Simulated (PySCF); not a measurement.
# C2H2S (ethynethiol): B3LYP/def2-SVPD

What is the vertical ionisation energy of C2H2S (ethynethiol) at B3LYP/def2-SVPD? 

The calculation is run with PySCF 2.14.0.

4 further runs of the same task are left out: 2 that didn't finish, 2 set aside as unsound or not needed.

## 1. The molecule

C2H2S has 5 atoms, charge 0, and is taken as a singlet. SMILES: `C#CS`. The coordinates come from a PBE0-D4/def2-TZVP relaxation.

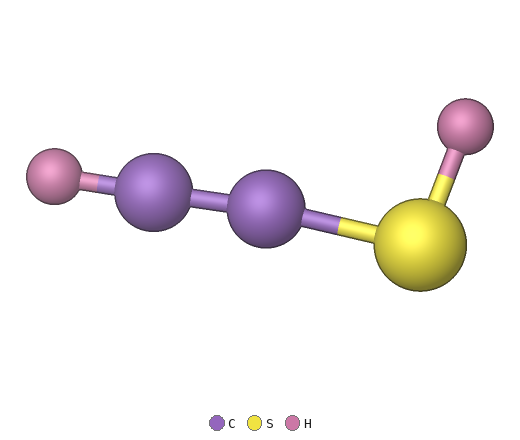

Viewed from a chosen angle; carbon purple, sulfur yellow, hydrogen pink.

## 2. A single-point energy at B3LYP/def2-SVPD

Input file calc.py:

```python
from pyscf import gto, dft

mol = gto.M(
    atom='''
C     -2.261624    -0.646286     0.003590
C      0.001323    -0.422732     0.049322
S      3.172661    -0.373410     0.157603
H     -4.264734    -0.819007    -0.041196
H      3.446671     2.122351    -0.247554
''',
    basis='def2-svpd',
    max_memory=1860,
    verbose=4,
    unit='bohr',
)

myscf = dft.RKS(mol, xc='b3lyp')
myscf.conv_tol = 1e-10
myscf.grids.level = 5
myscf.kernel()
if not myscf.converged:
    myscf = myscf.newton().run(myscf.mo_coeff, myscf.mo_occ)

energy = myscf.e_tot
print('E(%s) = %.9f' % ('B3LYP', energy))
```

Launch:

```console
$ OMP_NUM_THREADS=1 python calc.py
```

The program printed:

```text
PySCF version 2.14.0

[INPUT] num. atoms = 5
[INPUT] num. electrons = 30
[INPUT] charge = 0
[INPUT] spin (= nelec alpha-beta = 2S) = 0
[INPUT] symmetry False subgroup None
[INPUT] Mole.unit = bohr
[INPUT] Symbol           X                Y                Z      unit          X                Y                Z       unit  Magmom
[INPUT]  1 C     -1.196799880470  -0.341999822937   0.001899746187 AA   -2.261624000000  -0.646286000000   0.003590000000 Bohr   0.0
[INPUT]  2 C      0.000700101450  -0.223700140727   0.026100078397 AA    0.001323000000  -0.422732000000   0.049322000000 Bohr   0.0
[INPUT]  3 S      1.678899899175  -0.197600062330   0.083399915973 AA    3.172661000000  -0.373410000000   0.157603000000 Bohr   0.0
[INPUT]  4 H     -2.256800043436  -0.433399839984  -0.021799984381 AA   -4.264734000000  -0.819007000000  -0.041196000000 Bohr   0.0
[INPUT]  5 H      1.823899746739   1.123099782773  -0.130999935272 AA    3.446671000000   2.122351000000  -0.247554000000 Bohr   0.0

nuclear repulsion = 78.999388063155
number of shells = 35
number of NR pGTOs = 125
number of NR cGTOs = 83
basis = def2-svpd
ecp = {}

******** <class 'pyscf.dft.rks.RKS'> ********
method = RKS
initial guess = minao
damping factor = 0
level_shift factor = 0
DIIS = <class 'pyscf.scf.diis.CDIIS'>
diis_start_cycle = 1
diis_space = 8
diis_damp = 0
SCF conv_tol = 1e-10
SCF conv_tol_grad = None
SCF max_cycles = 50
direct_scf = True
direct_scf_tol = 1e-13
XC library pyscf.dft.libxc version 7.0.0
    S. Lehtola, C. Steigemann, M. J.T. Oliveira, and M. A.L. Marques.,  SoftwareX 7, 1–5 (2018)
XC functionals = b3lyp
    P. J. Stephens, F. J. Devlin, C. F. Chabalowski, and M. J. Frisch.,  J. Phys. Chem. 98, 11623 (1994)
radial grids:
    Treutler-Ahlrichs [JCP 102, 346 (1995); DOI:10.1063/1.469408] (M4) radial grids

becke partition: Becke, JCP 88, 2547 (1988); DOI:10.1063/1.454033
pruning grids: <function nwchem_prune>
grids dens level: 5
symmetrized grids: False
atomic radii adjust function: <function treutler_atomic_radii_adjust>
small_rho_cutoff = 0
Set gradient conv threshold to 1e-05
Initial guess from minao.
tot grids = 176088
init E= -475.690884803399
  HOMO = -0.272643131320391  LUMO = -0.0611344260985023  gap/eV = 5.75545
cycle= 1 E= -475.338933325881  delta_E= 0.352  |g|= 0.31  |ddm|= 5.04
  HOMO = -0.205638029590911  LUMO = -0.0214037406079322  gap/eV = 5.01327
cycle= 2 E= -475.323822718622  delta_E= 0.0151  |g|= 0.373  |ddm|= 1.31
  HOMO = -0.244859393645166  LUMO = -0.0196460541909964  gap/eV = 6.12837
cycle= 3 E= -475.362655899415  delta_E= -0.0388  |g|= 0.116  |ddm|= 0.636
  HOMO = -0.250201768108886  LUMO = -0.0231360787434336  gap/eV = 6.17877
cycle= 4 E= -475.366050753601  delta_E= -0.00339  |g|= 0.0398  |ddm|= 0.19
  HOMO = -0.249472517020914  LUMO = -0.0219647330461967  gap/eV = 6.19080
cycle= 5 E= -475.366441746841  delta_E= -0.000391  |g|= 0.00833  |ddm|= 0.0647
  HOMO = -0.248856970100781  LUMO = -0.0215755324170805  gap/eV = 6.18464
cycle= 6 E= -475.366462951527  delta_E= -2.12e-05  |g|= 0.00143  |ddm|= 0.0183
  HOMO = -0.249027203596975  LUMO = -0.0216414914050924  gap/eV = 6.18748
cycle= 7 E= -475.366463507447  delta_E= -5.56e-07  |g|= 0.000344  |ddm|= 0.00371
  HOMO = -0.249025741293286  LUMO = -0.021652596450735  gap/eV = 6.18714
cycle= 8 E= -475.366463548806  delta_E= -4.14e-08  |g|= 4e-05  |ddm|= 0.000811
  HOMO = -0.249019220195552  LUMO = -0.0216466201830681  gap/eV = 6.18712
cycle= 9 E= -475.366463549422  delta_E= -6.16e-10  |g|= 1.11e-05  |ddm|= 0.000116
  HOMO = -0.249020712894441  LUMO = -0.0216473584820389  gap/eV = 6.18714
cycle= 10 E= -475.366463549473  delta_E= -5.09e-11  |g|= 1.87e-06  |ddm|= 2.17e-05
  HOMO = -0.249020726390519  LUMO = -0.0216472214805483  gap/eV = 6.18715
Extra cycle  E= -475.366463549474  delta_E= -1.48e-12  |g|= 1.16e-06  |ddm|= 6.71e-06
converged SCF energy = -475.366463549474
E(B3LYP) = -475.366463549
```

Run time: 14 s. Hardware: 1 thread of Arm Neoverse V1, shared host; peak memory 0.39 GiB.

## 3. The doublet cation at the same level

Input file job.py:

```python
from pyscf import gto, dft

mol = gto.Mole()
mol.atom = '''
C     -2.261624    -0.646286     0.003590
C      0.001323    -0.422732     0.049322
S      3.172661    -0.373410     0.157603
H     -4.264734    -0.819007    -0.041196
H      3.446671     2.122351    -0.247554
'''
mol.basis = 'def2-svpd'
mol.spin = 1
mol.max_memory = 1860
mol.charge = 1
mol.verbose = 4
mol.unit = 'bohr'
mol.build()

calc0 = dft.UKS(mol, xc='b3lyp')
calc0.conv_tol = 1e-10
calc0.grids.level = 5
calc0.kernel()
if not calc0.converged:
    calc0 = calc0.newton().run(calc0.mo_coeff, calc0.mo_occ)

e_final = calc0.e_tot
print(f'total energy: {e_final:.8f} hartree')
```

Launch:

```console
$ OMP_NUM_THREADS=1 python job.py
```

The program printed:

```text
PySCF version 2.14.0

[INPUT] num. atoms = 5
[INPUT] num. electrons = 29
[INPUT] charge = 1
[INPUT] spin (= nelec alpha-beta = 2S) = 1
[INPUT] symmetry False subgroup None
[INPUT] Mole.unit = bohr
[INPUT] Symbol           X                Y                Z      unit          X                Y                Z       unit  Magmom
[INPUT]  1 C     -1.196799880470  -0.341999822937   0.001899746187 AA   -2.261624000000  -0.646286000000   0.003590000000 Bohr   0.0
[INPUT]  2 C      0.000700101450  -0.223700140727   0.026100078397 AA    0.001323000000  -0.422732000000   0.049322000000 Bohr   0.0
[INPUT]  3 S      1.678899899175  -0.197600062330   0.083399915973 AA    3.172661000000  -0.373410000000   0.157603000000 Bohr   0.0
[INPUT]  4 H     -2.256800043436  -0.433399839984  -0.021799984381 AA   -4.264734000000  -0.819007000000  -0.041196000000 Bohr   0.0
[INPUT]  5 H      1.823899746739   1.123099782773  -0.130999935272 AA    3.446671000000   2.122351000000  -0.247554000000 Bohr   0.0

nuclear repulsion = 78.999388063155
number of shells = 35
number of NR pGTOs = 125
number of NR cGTOs = 83
basis = def2-svpd
ecp = {}

******** <class 'pyscf.dft.uks.UKS'> ********
method = UKS
initial guess = minao
damping factor = 0
level_shift factor = 0
DIIS = <class 'pyscf.scf.diis.CDIIS'>
diis_start_cycle = 1
diis_space = 8
diis_damp = 0
SCF conv_tol = 1e-10
SCF conv_tol_grad = None
SCF max_cycles = 50
direct_scf = True
direct_scf_tol = 1e-13
number electrons alpha = 15  beta = 14
XC library pyscf.dft.libxc version 7.0.0
    S. Lehtola, C. Steigemann, M. J.T. Oliveira, and M. A.L. Marques.,  SoftwareX 7, 1–5 (2018)
XC functionals = b3lyp
    P. J. Stephens, F. J. Devlin, C. F. Chabalowski, and M. J. Frisch.,  J. Phys. Chem. 98, 11623 (1994)
radial grids:
    Treutler-Ahlrichs [JCP 102, 346 (1995); DOI:10.1063/1.469408] (M4) radial grids

becke partition: Becke, JCP 88, 2547 (1988); DOI:10.1063/1.454033
pruning grids: <function nwchem_prune>
grids dens level: 5
symmetrized grids: False
atomic radii adjust function: <function treutler_atomic_radii_adjust>
small_rho_cutoff = 0
Set gradient conv threshold to 1e-05
tot grids = 176088
init E= -475.690884803399
[... the frontier-level lines of each cycle are left out ...]


cycle= 1 E= -474.988828891165  delta_E= 0.702  |g|= 0.223  |ddm|= 3.57
cycle= 2 E= -474.927292728919  delta_E= 0.0615  |g|= 0.378  |ddm|= 1.01
cycle= 3 E= -475.020455961372  delta_E= -0.0932  |g|= 0.0661  |ddm|= 0.667
cycle= 4 E= -475.022931315608  delta_E= -0.00248  |g|= 0.0255  |ddm|= 0.124
cycle= 5 E= -475.023167115579  delta_E= -0.000236  |g|= 0.0168  |ddm|= 0.0618
cycle= 6 E= -475.023341643826  delta_E= -0.000175  |g|= 0.00251  |ddm|= 0.0254
cycle= 7 E= -475.023358344818  delta_E= -1.67e-05  |g|= 0.00111  |ddm|= 0.0121
cycle= 8 E= -475.023362078733  delta_E= -3.73e-06  |g|= 0.000504  |ddm|= 0.00713
cycle= 9 E= -475.023362614098  delta_E= -5.35e-07  |g|= 0.000216  |ddm|= 0.00209
cycle= 10 E= -475.023362759343  delta_E= -1.45e-07  |g|= 6.1e-05  |ddm|= 0.00123
cycle= 11 E= -475.023362771245  delta_E= -1.19e-08  |g|= 2.19e-05  |ddm|= 0.000372
cycle= 12 E= -475.023362771904  delta_E= -6.59e-10  |g|= 1.28e-05  |ddm|= 8.34e-05
cycle= 13 E= -475.023362771967  delta_E= -6.3e-11  |g|= 1.11e-05  |ddm|= 4.05e-05
cycle= 14 E= -475.023362772049  delta_E= -8.17e-11  |g|= 1.98e-06  |ddm|= 1.84e-05
Extra cycle  E= -475.023362772045  delta_E= 3.98e-12  |g|= 3.11e-06  |ddm|= 7.41e-06
converged SCF energy = -475.023362772045  <S^2> = 0.76107898  2S+1 = 2.0110485
total energy: -475.02336277 hartree
```

It took 28 s on 1 thread of Arm Neoverse V1, shared host; peak memory 0.41 GiB.

## 4. What came out

At B3LYP/def2-SVPD:

```
                                          quantity          value
                       singlet C2H2S: total energy  -475.36646 Eh
                      singlet C2H2S: dipole moment         0.80 D
                        singlet C2H2S: HOMO energy       -6.78 eV
                        singlet C2H2S: LUMO energy       -0.59 eV
                      singlet C2H2S: HOMO–LUMO gap        6.19 eV
                      doublet cation: total energy  -475.02336 Eh
doublet cation: HOMO energy (highest over α and β)      -14.76 eV
 doublet cation: LUMO energy (lowest over α and β)      -11.92 eV
                              doublet cation: ⟨S²⟩          0.761
vertical ionisation energy (to the doublet cation)       9.336 eV
```

In words: The vertical ionisation energy comes to 9.34 eV (901 kJ/mol). −ε(HOMO) before ionisation, 6.78 eV, is 2.56 eV below this ionisation energy. Mulliken charges (singlet C2H2S) run from -0.80 on C1 to +1.20 on C2; in a basis this large or diffuse they mean little.
